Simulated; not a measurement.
# BN: geometry relaxation (part 1 of 2)

BN (R3m, 2 atoms in the cell), computed with DFT PBE+D3(BJ), scalar-relativistic, plane waves, PAW, no spin polarisation.

The structure derives from a Materials Project entry. It belongs to a series of runs on one base structure; here: relaxed at 15 GPa. Figures and captions count atoms from 1; the log counts them from 0 in places.

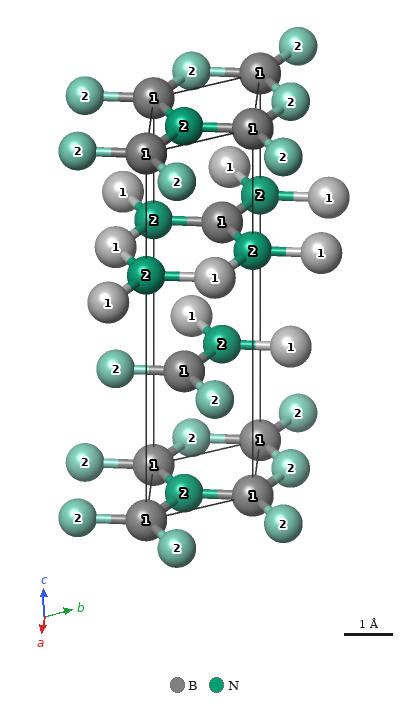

**Figure 1.** The input geometry (ball-and-stick view of the cell 3 times as large as that of the calculation, set on its symmetry axes, seen at an oblique angle; neighbours outside the cell are drawn fainter; atoms are numbered from 1 in the order of the input). Near neighbours in the crystal (not all of them lie inside the picture): B has 3 N at 1.44 Å; N has 3 B at 1.44 Å.

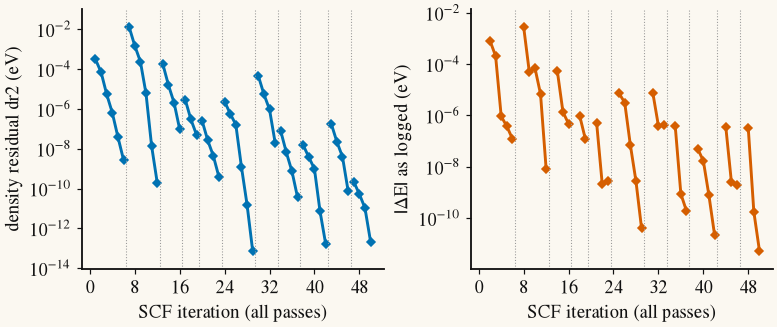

**Figure 2.** Convergence of the self-consistent field: density residual dr2 and size of the energy change against the SCF iteration. The dotted lines part the SCF passes of the relaxation: geometry steps, rejected trials and re-solves on a re-selected basis. The 11 passes take 3 to 6 iterations each, 50 in all.

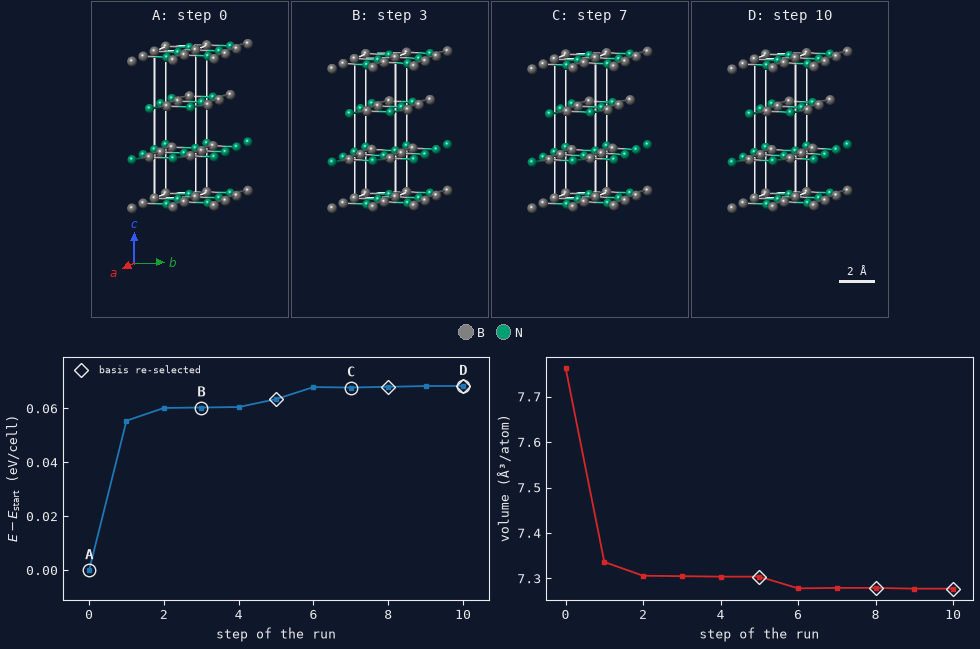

**Figure 3.** Frames of the relaxation (ball-and-stick view of the cell 3 times as large as that of the calculation, set on its symmetry axes, repeated 3 × 2 × 1, seen slightly off an axis) above the curves, on which the letters mark them (the first geometry is step 0 here and step 1 in the log).

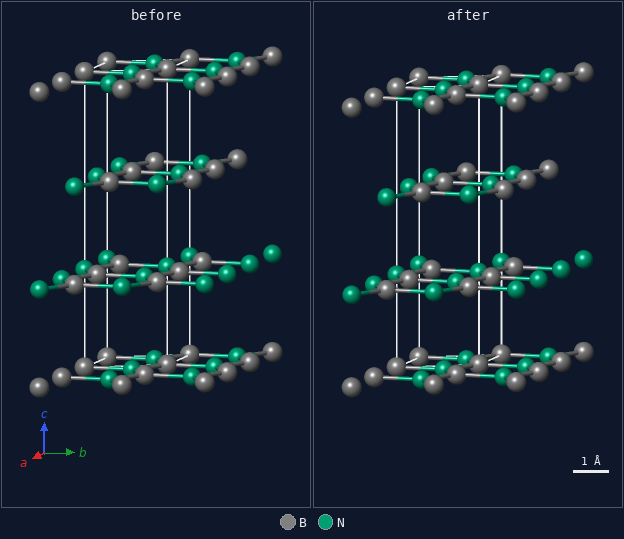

**Figure 4.** Before (left) and after (right) the relaxation, at one scale (ball-and-stick view of the cell 3 times as large as that of the calculation, set on its symmetry axes, repeated 3 × 2 × 1, seen slightly off an axis). The largest moves relative to the cell, 0.006 Å, are those of B1 and N2. By element the largest moves are B 0.006 Å, N 0.006 Å. The volume changes by −6.3 %, with a = b 2.490 → 2.478 Å (−0.5 %), c 8.677 → 8.208 Å (−5.4 %). Distances before and after: B1–N2 1.438 → 1.431 Å. The space group stays R3m (No. 160). The energy rises by 68.3 meV per cell of the calculation in 7 geometry steps. With the target pressure of 15 GPa, the enthalpy E + pV changes by −22.8 meV per cell of the calculation. Pressure: 8.00 GPa at the start and 15.00 GPa at the end. The basis was re-selected twice at an unchanged geometry, which shifts the energy a little without any move. The energy change given includes the shifts at the re-selections in mid-walk, which come without any move. A last SCF at the same geometry on a re-selected plane-wave basis shifts the energy by +0.0 meV per cell of the calculation. (Atoms are counted from 1 in the order of the input.)

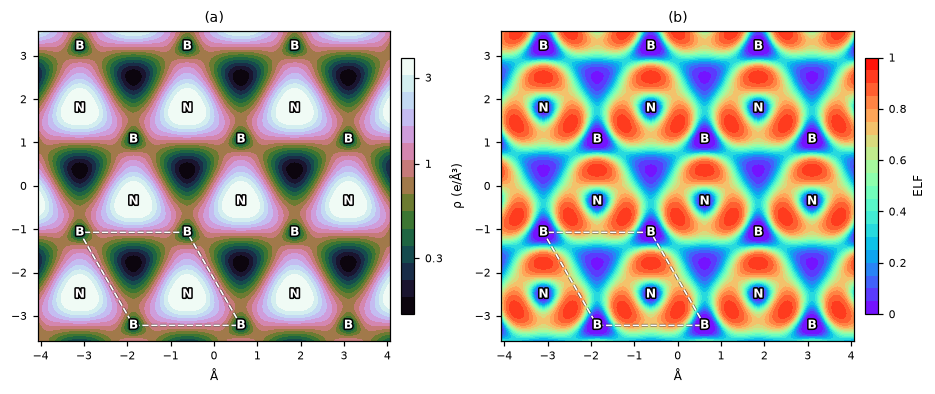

**Figure 5.** (a) valence pseudo-density; (b) electron localisation function on the (001) plane of the conventional cell. The section cuts through B and N sites. B–N (1.43 Å): ρ is about 1.9 e/Å³ halfway; the ELF peaks at about 0.95 between the atoms, which marks a polar covalent bond. Away from the nuclei the density in this plane falls to 0.15 e/Å³ at its lowest. Core electrons are frozen (PAW), so the fields are smoothed inside the atomic spheres.

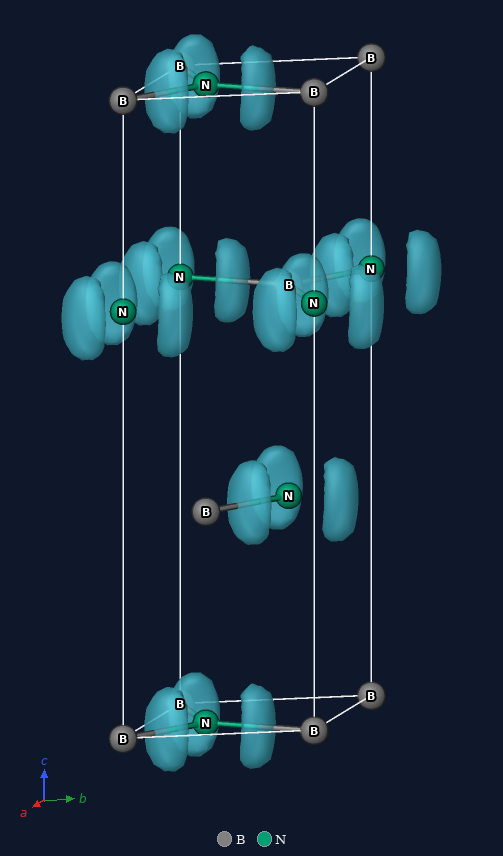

**Figure 6.** Isosurface of the ELF at 0.85 (cyan), seen slightly off an axis. Only the valence region is drawn (cores and ρ < 0.01 e/Å³ removed). Sticks mark near contacts. The outline is the cell set on symmetry axes. Profiles from the grid: B–N (1.43 Å): the ELF peaks at about 0.95 between the atoms (a shared but strongly polarised pair).

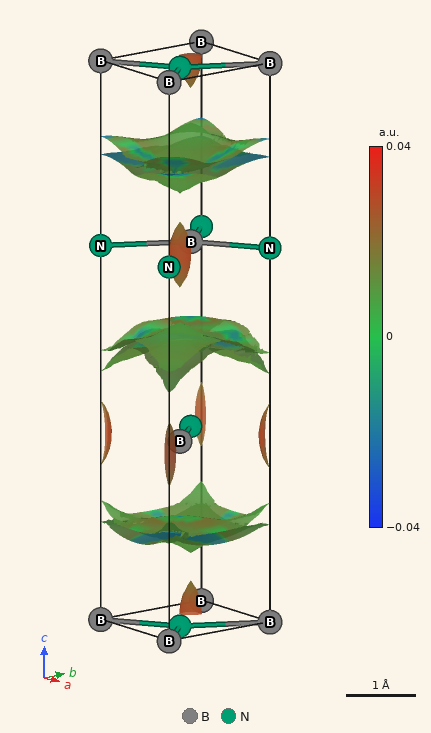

**Figure 7.** Non-covalent interaction (NCI) plot: the surface where the reduced density gradient is 0.4, for densities under 0.05 a.u., coloured by sign(λ₂)ρ; seen slightly off an axis. The outline is the cell set on symmetry axes. Sheets between layers or molecules: weak, van der Waals-like contact (green) (×3)

The input and output of the run follow.

## The input
```yaml
crystal:
  lattice:
    - [1.2448739562, 0.7187283137, 2.8924666686]
    - [-1.2448739562, 0.7187283137, 2.8924666686]
    - [0.0, -1.4374566275, 2.8924666686]
  atoms:
    - { symbol: B, position: [1.0002653504, 1.0002653504, 1.0002653504] }
    - { symbol: "N", position: [0.3321676496, 0.3321676496, 0.3321676496] }
basis:
  ecutwfc: 420
kpoints:
  mp_grid: { grid: [12, 12, 12] }
hamiltonian:
  xc: pbe
  dispersion: d3bj
scf:
  occupations: { method: fixed }
output:
  forces: true
  stress: true
  eigenvalues: true
  write_density: true
  write_potential: true
  elf: true
  volumetric_format: npy
relax:
  adjacent_minimum: "off"
  f_tol: 0.001
  max_steps: 60
  cell: { stress_tol: 0.02, p_target: 15.0 }
```

Launch command:
```bash
dft run input.yaml --threads 1 --pin off --max-ram 3072MiB --backend cpu --events-out ev --progress --plain --runs-dir out
```

## What the program printed
```
Engine: dft, aarch64-unknown-linux-gnu
Pseudopotentials: kind: paw
Pseudopotential: B, paw, valence charge 3, recommended cutoff 420 eV (normal), B.paw
Pseudopotential: N, paw, valence charge 5, recommended cutoff 420 eV (normal), N.paw
Functional definition: PBE
  parameter kappa = 0.804
  parameter beta = 0.06672455060314922
  exchange = pbe_x(kappa = kappa, mu = beta*pi^2/3)
  correlation = pbe_c(beta = beta)
Crystal: 2 atoms, lattice volume = 15.528 Å³
Basis set: ecut = 420 eV, 285 PW (Γ), exchange–correlation on 48×48×48 points (8 copies of the dense FFT grid, shifted against one another)
Bands: 8, of which v1, the nominal top of the filled ones, is band 4 counted from 1 (3 counted from 0)
Symmetry: 6 space group operations
Space group: R3m (ITA 160), of the structure as read, at distance tolerance 2.5e-5 Å
k-points: 189 of 1728 (time reversal used)
Non-local potential: B, projectors of the file, l = 0: 2, l = 1: 2, l = 2: 1
Non-local potential: N, projectors of the file, l = 0: 2, l = 1: 2, l = 2: 1
PAW form: soft (Blöchl's): semilocal exchange-correlation on the pseudo side does not see the compensation charge
PAW one-centre angular grid: B, 110 points (default); XC on 64 Gauss nodes
PAW one-centre angular grid: N, 110 points (default); XC on 64 Gauss nodes
Initial density: superposition of atomic densities (neutral atoms: chi_scale 0, normalization atom), corrected by the library's trained network
Initial wavefunctions: pseudopotential atomic-orbital guess
Functional: x = pbe(κ = 0.804, μ = 0.2195149727645171), c = pbe(β = 0.06672455060314922)
SCF iter   1: F=—  HF=-542.638893 eV  |F-HF|=—  |Δ(HF+E_count)|=         —  Δρ=2.15e-3  dr2=3.08e-4  ethr=1.77e-3  ⟨swp⟩=4.0  Hψ=8504  notcnv=0  defer=341
preconditioner: auto → none  [insulator: Δε(μ)=3.845 eV  Ē_g=19.307 eV  n_scr=2 (ndim 8)  ℏωp=26.7 eV  f_vac=0.000  ε∞_Penn≈2.9]
SCF iter   2: F=—  HF=-542.639712 eV  |F-HF|=—  |Δ(HF+E_count)|=   8.20e-4  Δρ=1.16e-3  dr2=6.95e-5  ethr=3.85e-6  ⟨swp⟩=2.0  Hψ=4164  notcnv=0  defer=372
SCF iter   3: F=—  HF=-542.639921 eV  |F-HF|=—  |Δ(HF+E_count)|=   2.08e-4  Δρ=2.29e-4  dr2=5.40e-6  ethr=8.68e-7  ⟨swp⟩=2.0  Hψ=2626  notcnv=0  defer=372
SCF iter   4: F=—  HF=-542.639922 eV  |F-HF|=—  |Δ(HF+E_count)|=   9.27e-7  Δρ=7.73e-5  dr2=6.35e-7  ethr=6.75e-8  ⟨swp⟩=2.4  Hψ=2234  notcnv=0  defer=372
iter 5 did not close the SCF: its close was put off for the readings that it lacked (scf_convergence_deferred on its scf_iter line)
SCF iter   5: F=-542.639922 eV  HF=-542.639922 eV  |F-HF|=1.16e-7  |Δ(HF+E_count)|=   3.79e-7  Δρ=2.48e-5  dr2=3.86e-8  ethr=7.94e-9  ⟨swp⟩=2.4  Hψ=2250  notcnv=0  defer=372
SCF iter   6: F=-542.639922 eV  HF=-542.639922 eV  |F-HF|=1.13e-8  |Δ(HF+E_count)|=   1.23e-7  Δρ=6.80e-6  dr2=2.74e-9  ethr=4.82e-10  ⟨swp⟩=7.8  Hψ=10322  notcnv=0
SCF 1 converged in 6 iterations: F = -542.639922 eV  dr2 = 2.74e-9
  greatest PAW one-centre occupation: 0.800 electrons in one spin orbital (limit 2), on the N atom at site 1 (counted from 0), in its partial waves of l = 0
relax step   1: F+E_penalty+E_count = -542.63992211 eV  Δ(F+E_penalty+E_count) = +0.000e0 eV  max|allowed force component| = 2.014e-7 eV/Å  Δτ_max = 0.0000 Å  P = +7.997 GPa  Ω = 15.528 Å³  (6 SCF iters, dr2 threshold 1.00e-7 eV, accepted)
Crystal: 2 atoms, lattice volume = 14.672 Å³
Initial density: handed on by an earlier stage of this run
Initial wavefunctions: those handed on with the density
iter 1 solved again at ethr=1.51e-4 eV; its pass at ethr=3.10e-3 eV (dr2=1.21e-2 eV) is discarded
SCF iter   1: F=—  HF=-542.587219 eV  |F-HF|=—  |Δ(HF+E_count)|=         —  Δρ=8.79e-3  dr2=1.29e-2  ethr=1.51e-4  ⟨swp⟩=1.0  Hψ=12355  notcnv=0  defer=59
preconditioner: auto → none  [insulator: Δε(μ)=3.725 eV  Ē_g=19.649 eV  n_scr=2 (ndim 8)  ℏωp=27.4 eV  f_vac=0.000  ε∞_Penn≈2.9]
SCF iter   2: F=—  HF=-542.584427 eV  |F-HF|=—  |Δ(HF+E_count)|=   2.79e-3  Δρ=3.94e-3  dr2=1.49e-3  ethr=1.51e-4  ⟨swp⟩=2.6  Hψ=2551  notcnv=0  defer=373
SCF iter   3: F=—  HF=-542.584377 eV  |F-HF|=—  |Δ(HF+E_count)|=   5.04e-5  Δρ=1.39e-3  dr2=2.38e-4  ethr=1.86e-5  ⟨swp⟩=2.9  Hψ=2593  notcnv=0  defer=373
SCF iter   4: F=—  HF=-542.584449 eV  |F-HF|=—  |Δ(HF+E_count)|=   7.23e-5  Δρ=3.20e-4  dr2=5.94e-6  ethr=2.97e-6  ⟨swp⟩=2.7  Hψ=2606  notcnv=0  defer=373
SCF iter   5: F=—  HF=-542.584456 eV  |F-HF|=—  |Δ(HF+E_count)|=   6.96e-6  Δρ=1.36e-5  dr2=1.37e-8  ethr=2.50e-9  ⟨swp⟩=8.1  Hψ=11993  notcnv=0
SCF iter   6: F=-542.584456 eV  HF=-542.584456 eV  |F-HF|=3.39e-10  |Δ(HF+E_count)|=   8.43e-9  Δρ=1.81e-6  dr2=1.96e-10  ethr=1.71e-10  ⟨swp⟩=4.7  Hψ=7129  notcnv=0
SCF 2 converged in 6 iterations: F = -542.584456 eV  dr2 = 1.96e-10
  greatest PAW one-centre occupation: 0.801 electrons in one spin orbital (limit 2), on the N atom at site 1 (counted from 0), in its partial waves of l = 0
relax step   2: F+E_penalty+E_count = -542.58445626 eV  Δ(F+E_penalty+E_count) = +5.547e-2 eV  max|allowed force component| = 9.933e-2 eV/Å  Δτ_max = 0.0000 Å  P = +13.857 GPa  Ω = 14.672 Å³  energy of the carried Pulay correction = +4.119e-3 eV  (6 SCF iters, dr2 threshold 2.00e-7 eV, accepted)
Crystal: 2 atoms, lattice volume = 14.612 Å³
iter 1 solved again at ethr=2.27e-6 eV; its pass at ethr=3.10e-3 eV (dr2=1.82e-4 eV) is discarded
SCF iter   1: F=—  HF=-542.579794 eV  |F-HF|=—  |Δ(HF+E_count)|=         —  Δρ=1.15e-3  dr2=1.78e-4  ethr=2.27e-6  ⟨swp⟩=2.0  Hψ=10646  notcnv=0  defer=373
preconditioner: auto → none  [insulator: Δε(μ)=3.698 eV  Ē_g=19.654 eV  n_scr=2 (ndim 8)  ℏωp=27.5 eV  f_vac=0.000  ε∞_Penn≈3.0]
SCF iter   2: F=—  HF=-542.579742 eV  |F-HF|=—  |Δ(HF+E_count)|=   5.27e-5  Δρ=4.17e-4  dr2=1.56e-5  ethr=2.22e-6  ⟨swp⟩=2.6  Hψ=2342  notcnv=0  defer=373
SCF iter   3: F=—  HF=-542.579740 eV  |F-HF|=—  |Δ(HF+E_count)|=   1.36e-6  Δρ=1.41e-4  dr2=2.04e-6  ethr=1.95e-7  ⟨swp⟩=2.4  Hψ=2310  notcnv=0  defer=374
SCF iter   4: F=-542.579741 eV  HF=-542.579741 eV  |F-HF|=1.16e-7  |Δ(HF+E_count)|=   4.75e-7  Δρ=4.33e-5  dr2=9.50e-8  ethr=2.50e-9  ⟨swp⟩=8.6  Hψ=11397  notcnv=0
SCF 3 converged in 4 iterations: F = -542.579741 eV  dr2 = 9.50e-8
  greatest PAW one-centre occupation: 0.802 electrons in one spin orbital (limit 2), on the N atom at site 1 (counted from 0), in its partial waves of l = 0
relax step   3: F+E_penalty+E_count = -542.57974090 eV  Δ(F+E_penalty+E_count) = +4.715e-3 eV  max|allowed force component| = 1.461e-2 eV/Å  Δτ_max = 0.0046 Å  P = +14.827 GPa  Ω = 14.612 Å³  energy of the carried Pulay correction = +4.402e-3 eV  (4 SCF iters, dr2 threshold 2.00e-7 eV, accepted)
Crystal: 2 atoms, lattice volume = 14.610 Å³
iter 1 solved again at ethr=3.29e-8 eV; its pass at ethr=3.10e-3 eV (dr2=2.64e-6 eV) is discarded
SCF iter   1: F=—  HF=-542.579573 eV  |F-HF|=—  |Δ(HF+E_count)|=         —  Δρ=1.71e-4  dr2=2.84e-6  ethr=3.29e-8  ⟨swp⟩=2.6  Hψ=10785  notcnv=0  defer=5
preconditioner: auto → none  [insulator: Δε(μ)=3.699 eV  Ē_g=19.654 eV  n_scr=2 (ndim 8)  ℏωp=27.5 eV  f_vac=0.000  ε∞_Penn≈3.0]
SCF iter   2: F=—  HF=-542.579572 eV  |F-HF|=—  |Δ(HF+E_count)|=   9.30e-7  Δρ=6.91e-5  dr2=2.94e-7  ethr=3.29e-8  ⟨swp⟩=2.3  Hψ=2111  notcnv=0  defer=6
SCF iter   3: F=-542.579572 eV  HF=-542.579572 eV  |F-HF|=4.49e-9  |Δ(HF+E_count)|=   1.18e-7  Δρ=2.52e-5  dr2=5.05e-8  ethr=2.50e-9  ⟨swp⟩=9.4  Hψ=10738  notcnv=0
SCF 4 converged in 3 iterations: F = -542.579572 eV  dr2 = 5.05e-8
relax step   4: F+E_penalty+E_count = -542.57957235 eV  Δ(F+E_penalty+E_count) = +1.686e-4 eV  max|allowed force component| = 4.978e-4 eV/Å  Δτ_max = 0.0007 Å  P = +14.976 GPa  Ω = 14.610 Å³  energy of the carried Pulay correction = +4.408e-3 eV  (3 SCF iters, dr2 threshold 2.00e-7 eV, accepted)
Crystal: 2 atoms, lattice volume = 14.608 Å³
iter 1 solved again at ethr=3.27e-9 eV; its pass at ethr=3.10e-3 eV (dr2=2.61e-7 eV) is discarded
SCF iter   1: F=—  HF=-542.579396 eV  |F-HF|=—  |Δ(HF+E_count)|=         —  Δρ=4.31e-5  dr2=2.50e-7  ethr=3.27e-9  ⟨swp⟩=1.0  Hψ=10290  notcnv=0
preconditioner: auto → none  [insulator: Δε(μ)=3.698 eV  Ē_g=19.655 eV  n_scr=2 (ndim 8)  ℏωp=27.5 eV  f_vac=0.000  ε∞_Penn≈3.0]
SCF iter   2: F=—  HF=-542.579395 eV  |F-HF|=—  |Δ(HF+E_count)|=   5.04e-7  Δρ=1.87e-5  dr2=2.62e-8  ethr=3.13e-9  ⟨swp⟩=2.5  Hψ=2228  notcnv=0
SCF iter   3: F=—  HF=-542.579395 eV  |F-HF|=—  |Δ(HF+E_count)|=   2.06e-9  Δρ=7.29e-6  dr2=4.30e-9  ethr=3.27e-10  ⟨swp⟩=2.5  Hψ=2313  notcnv=0
SCF iter   4: F=-542.579395 eV  HF=-542.579395 eV  |F-HF|=3.15e-10  |Δ(HF+E_count)|=   2.75e-9  Δρ=2.26e-6  dr2=3.72e-10  ethr=2.30e-11  ⟨swp⟩=7.2  Hψ=8699  notcnv=0
SCF 5 converged in 4 iterations: F = -542.579395 eV  dr2 = 3.72e-10
```

Timing: the PBE+D3(BJ) cell relaxation behind this (2 atoms in its input) took 34 s of wall time on one thread of Arm Neoverse V2, with a peak memory of 0.29 GiB. The host was shared with other jobs. The program was a development build.
